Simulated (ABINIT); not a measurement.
# GaN (P6_3mc): G0W0 in ABINIT against the bands in the self-energy, part 2 of 2

How does the gap of GaN (P6_3mc) converge in the bands in the self-energy?

ABINIT 10.8.3; PBE and many-body steps on it, plane waves. Known limits of the many-body steps: not at the basis limit; exchange with frozen shells missing; no spin-orbit coupling; coarse k mesh.

So far. Step 2 (Screening, 3×3×2 mesh, 153 bands, screening to 217.7 eV): Local fields lower ε∞ by 8 %. On a Γ-centred mesh this coarse the value itself is usually too large, while a short band sum pulls it down. Step 5 (52 bands): The gap on the mesh goes from 2.01 eV to 2.08 eV, a correction of +0.07 eV.

The database entry behind the starting cell differs from later determinations by our own check (about 0.3 % short, ideal inner coordinate), so it need not match the best structure at ambient conditions.

### 6. 97 bands

Level of this step: G0W0 on PBE, plane waves, norm-conserving pseudopotentials (ABINIT).

run.abi

```
acell 3*1.0 Angstrom
rprim 
  3.179999999980 0.000000000005 0.000000000000
  -1.589999999994 2.753960784015 0.000000000000
  0.000000000000 0.000000000000 5.166000000000
ntypat 2
znucl 31 7
natom 4
typat 1 1 2 2
xred 
  0.333333333333 0.666666666667 0.000000000000
  0.666666666667 0.333333333333 0.500000000000
  0.333333333333 0.666666666667 0.375000000000
  0.666666666667 0.333333333333 0.875000000000
pp_dirpath "pseudos"
pseudos "Ga.upf, N.upf"
ecut 36
ngkpt 3 3 2
nshiftk 1
shiftk 0 0 0
kptopt 1
chksymbreak 0
istwfk *1
occopt 1
irdwfk 1
optdriver 4
nband 97
gwcalctyp 0
ecutsigx 36
symsigma 1
nkptgw 1
kptgw 
  0.0000000000 0.0000000000 0.0000000000
bdgw 
  17 20
ecuteps 8
irdscr 1
ppmodel 1
indata_prefix "in"
outdata_prefix "out"
tmpdata_prefix "tmp"
```

The run is started by

```sh
$ OMP_NUM_THREADS=1 mpirun -n 8 abinit run.abi > log
```

The program printed:

```text
.Version 10.8.3 of ABINIT. v10.8.2 released Aug 2026.

 Symmetries : space group P6_3 m c (#186); Bravais hP (primitive hexag.)
[... echo of the input left out ...]
== DATASET  1 ==================================================================
-   mpi_nproc: 8, omp_nthreads: 1 (-1 if OMP is not activated)

--- !DatasetInfo
iteration_state: {dtset: 1, }
dimensions: {natom: 4, nkpt: 6, mband: 97, nsppol: 1, nspinor: 1, nspden: 1, mpw: 3162, }
cutoff_energies: {ecut:  36.0, pawecutdg:  -1.0, }
[...]
18   5.475 -18.443 -21.421   3.383   0.796  -0.256 -18.121   0.323   5.798
       19   7.481 -13.937  -9.460  -3.877   0.819  -0.221 -13.446   0.491   7.972
       20   9.813 -13.383  -8.295  -4.440   0.829  -0.207 -12.846   0.537  10.350

== END DATASET(S) ==============================================================
================================================================================

 -outvars: echo values of variables after computation  --------
           etotal      0.0000000000E+00
            nband          97
             nkpt           6
          spgroup         186
 [... the other variables as echoed above ...]

 Calculation completed.
```

It took 4.8 s on 8 MPI ranks of Intel Xeon Platinum 8488C (Sapphire Rapids), shared host; peak memory 0.73 GiB; 34 s of CPU time.

This step gave:

* G0W0 gap on the points computed: 2.174 eV
* starting gap on the mesh: 2.006 eV
* k of the valence top: 0, 0, 0
* k of the conduction bottom: 0, 0, 0
* least direct G0W0 gap on the computed points: 2.174 eV

Against the run before, the gap moves by +0.097 eV.

### 7. 153 bands

run.abi: that of step 6 with these lines changed.

```diff
@@ -26,3 +26,3 @@
 optdriver 4
-nband 97
+nband 153
 gwcalctyp 0
```

The program printed:

```text
.Version 10.8.3 of ABINIT. v10.8.2 released Aug 2026.

 Symmetries : space group P6_3 m c (#186); Bravais hP (primitive hexag.)
[... echo of the input left out ...]
== DATASET  1 ==================================================================
-   mpi_nproc: 8, omp_nthreads: 1 (-1 if OMP is not activated)

--- !DatasetInfo
iteration_state: {dtset: 1, }
dimensions: {natom: 4, nkpt: 6, mband: 153, nsppol: 1, nspinor: 1, nspden: 1, mpw: 3162, }
cutoff_energies: {ecut:  36.0, pawecutdg:  -1.0, }
[...]
18   5.475 -18.443 -21.421   3.162   0.795  -0.257 -18.297   0.146   5.622
       19   7.481 -13.937  -9.460  -4.017   0.818  -0.222 -13.561   0.376   7.857
       20   9.813 -13.383  -8.295  -4.583   0.828  -0.208 -12.965   0.418  10.231

== END DATASET(S) ==============================================================
================================================================================

 -outvars: echo values of variables after computation  --------
           etotal      0.0000000000E+00
            nband         153
             nkpt           6
          spgroup         186
 [... the other variables as echoed above ...]

 Calculation completed.
```

Wall time 7.6 s (8 MPI ranks); peak memory 1.2 GiB.

Numbers from this step:

| Property | Result |
| --- | --- |
| G0W0 gap on the points computed | 2.235 eV |
| starting gap on the mesh | 2.006 eV |
| k of the valence top | 0, 0, 0 |
| k of the conduction bottom | 0, 0, 0 |
| least direct G0W0 gap on the computed points | 2.235 eV |

Against the run before, the gap moves by +0.061 eV.

### 8. The runs together

Times are wall times on 8 MPI ranks of Intel Xeon Platinum 8488C (Sapphire Rapids), shared host, good to a factor of about two. A run's time includes the screening step that it read.

```
      run   mesh  bands  screening cutoff (eV)  DFT gap (eV)  gap on the mesh (eV)  direct (eV)  ε∞ used  time
 26 bands  3×3×2     26                  217.7         2.006                 2.029        2.029     9.26  29 s
 30 bands  3×3×2     30                  217.7         2.006                 1.985        1.985     9.26  28 s
 52 bands  3×3×2     52                  217.7         2.006                 2.077        2.077     9.26  27 s
 97 bands  3×3×2     97                  217.7         2.006                 2.174        2.174     9.26  29 s
153 bands  3×3×2    153                  217.7         2.006                 2.235        2.235     9.26  32 s
```

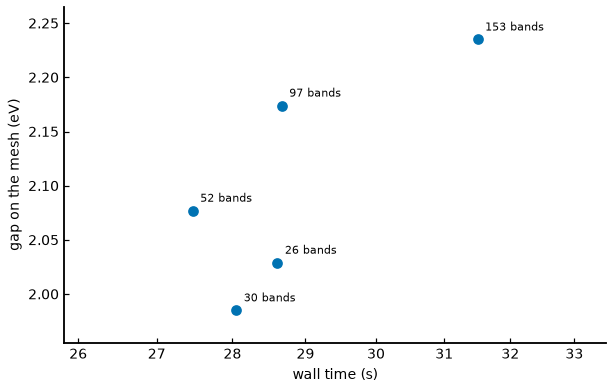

Result against wall time.

### 9. Outcome

```json
{
 "26 bands": "2.029 eV",
 "30 bands": "1.985 eV",
 "52 bands": "2.077 eV",
 "97 bands": "2.174 eV",
 "153 bands": "2.235 eV",
 "known limits": "not at the basis limit; exchange with frozen shells missing; no spin-orbit coupling; coarse k mesh"
}
```

What this shows: The setting moved: bands in the self-energy. From 26 bands to 153 bands the gap moves by +0.21 eV, not steadily: it passes through 1.98 eV. The last step still moves it by +0.061 eV. Bands and screening cutoff are coupled, so a series along one setting does not show full convergence. Bands and cutoff are finite, so the gap is not at the basis limit. The miss can reach some tenths of an eV and take either sign; the mesh is an error of its own. In the G0W0 runs levels were corrected at 1 k point alone, so a gap called «on the mesh» is the least over those, and an edge elsewhere would be missed. The 3×3×2 mesh is coarse for this cell, which bears on the long-range parts of exchange and screening. The norm-conserving file of at least one element keeps a d shell over frozen s and p shells of the same row. Exchange with those shells is missing from the self-energy, an error of 0.3 to 0.9 eV in cases checked, whose sign depends on which edge lies on those atoms. The many-body steps are scalar-relativistic: spin-orbit coupling is not in them.

[Paths, hosts, dates, memory and timing lines, banners, echoed tables and standing remarks are left out of the program output.]

[Logs are printed without paths, hosts, clocks, repeated set-up lines and the standing remarks that a program may print on its own settings, such as how far it seeks lower states.]

[Runs of the session that timed out or met a known fault of the program may be left out.]

[Hosts, paths, dates, database ids (printed as entryN), source tags and the programs' standing remarks are cut or masked in the printed files.]

[G0W0 gaps are taken among the corrected bands and points alone; a level outside them can change the order at an edge.]

[Where the unnamed code stands beside ABINIT at settings called matched, ABINIT's density can come from a denser mesh and the files from another edition; pairs whose starting gaps differed by over 0.03 eV were left out, so agreement reads better than it is.]
